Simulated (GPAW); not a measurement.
Consider TiAg (P4/mmm).

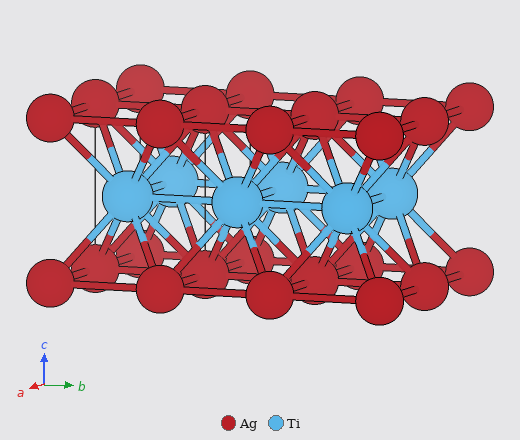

The structure (silver red, titanium blue). 2×3×1 cells are drawn. Some periodic images of atoms are drawn too.

```xyz
2
Lattice="2.9020 0.0000 0.0000 0.0000 2.9020 0.0000 0.0000 0.0000 4.0770" Properties=species:S:1:pos:R:3 pbc="T T T"
Ag    0.0000    0.0000    0.0000
Ti    1.4510    1.4510    2.0385
```

Absorber: atom 1, with 8 Ti at 2.89 Å and 4 Ag at 2.90 Å (cuboctahedral, site symmetry 4/mmm). Method: GPAW, PBE, excited-electron core hole (neutral cell), 16-atom cell with 7.1 Å between holes, 5×5×5 k points, dipole transitions, Gaussian full width 2.4 eV up to 4 eV, rising linearly to 3.5 eV at 25 eV.

Q: Predict the near-edge structure at the Ag L₃ edge.

Main maxima up to 30 eV above the zero (height): 1.6 eV (1.00), 9.8 eV (1.33), 17.2 eV (1.18) and 23.4 eV (1.48). At an L edge the dipole rule selects empty d and s states; the absorber's d shell is nominally full, so the onset shows only d character mixed into the empty bands. 

The Ag L₃ spectrum (energy from the lowest empty level; intensity scaled to a mean of 1 over the first 20 eV; polarised curves are means over the symmetry-equivalent atoms):

| E (eV) | isotropic | ε ⊥ c | ε ∥ c |
| --- | --- | --- | --- |
| -2.0 | 0.03 | 0.03 | 0.03 |
| -0.5 | 0.35 | 0.33 | 0.38 |
| 1.0 | 0.92 | 0.88 | 1.00 |
| 2.5 | 0.84 | 0.81 | 0.91 |
| 4.0 | 0.53 | 0.53 | 0.52 |
| 5.5 | 0.64 | 0.66 | 0.60 |
| 7.0 | 0.92 | 0.90 | 0.94 |
| 8.5 | 1.22 | 1.21 | 1.25 |
| 10.0 | 1.32 | 1.32 | 1.33 |
| 11.5 | 1.24 | 1.24 | 1.23 |
| 13.0 | 1.13 | 1.13 | 1.13 |
| 14.5 | 1.04 | 1.05 | 1.03 |
| 16.0 | 1.09 | 1.10 | 1.06 |
| 17.5 | 1.18 | 1.19 | 1.16 |
| 19.0 | 1.00 | 1.00 | 0.98 |
| 20.5 | 0.96 | 0.96 | 0.95 |
| 22.0 | 1.30 | 1.30 | 1.30 |
| 23.5 | 1.48 | 1.47 | 1.49 |
| 25.0 | 1.34 | 1.33 | 1.36 |
| 26.5 | 1.12 | 1.11 | 1.13 |
| 28.0 | 0.98 | 0.98 | 0.98 |
| 29.5 | 0.99 | 0.99 | 0.98 |
| 31.0 | 1.04 | 1.05 | 1.01 |

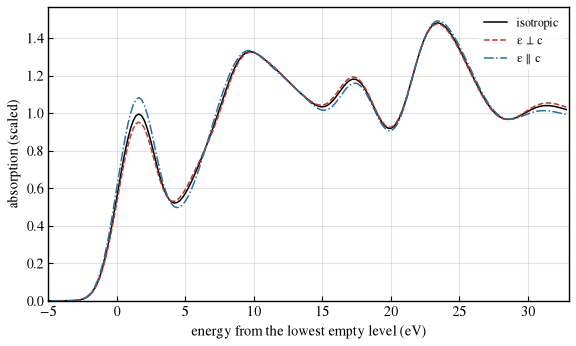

The Ag L₃ edge.

Only the L₃ part is meant: spin–orbit coupling of the core level isn't computed and the L₂ copy isn't added. The script folds with a Gaussian, whereas the core hole's own line is a Lorentzian, so the onset is too steep and the first peak too high. Lifetime broadening is put in by hand, and intensities beyond about 20 eV depend on it and on the partial waves. The structure is a published determination, not relaxed.

Run times and hardware (GPAW, PBE, TiAg, cutoff 430 eV), all on 4 MPI ranks of Arm Neoverse N1, shared host:

| run | atoms | k-mesh | spectrum's k-mesh | empty bands | core hole | wall time |
| --- | --- | --- | --- | --- | --- | --- |
| SCF | 2 | 9×9×6 | – | – | – | 14 s |
| core-level spectrum | 16 | 4×4×4 | 5×5×5 | 206 | XCH | 17 min |

[Banner, clock and machine lines of the logs are left out without a mark of their own.]

[Logs are printed without paths, hosts, clocks, repeated set-up lines and the standing remarks that a program may print on its own settings, such as how far it seeks lower states.]

[Hosts, paths, dates, database ids (printed as entryN), source tags and the programs' standing remarks are cut or masked in the printed files.]

[Lists of maxima count a maximum above −3 eV only where it reaches 4 % of the highest in the window and stands out from its surroundings by 2 % of it (1.5 % where it reaches 55 %); shoulders and weaker maxima are passed over, and of the rest the first, up to two pre-edge ones and the few strongest are named.]
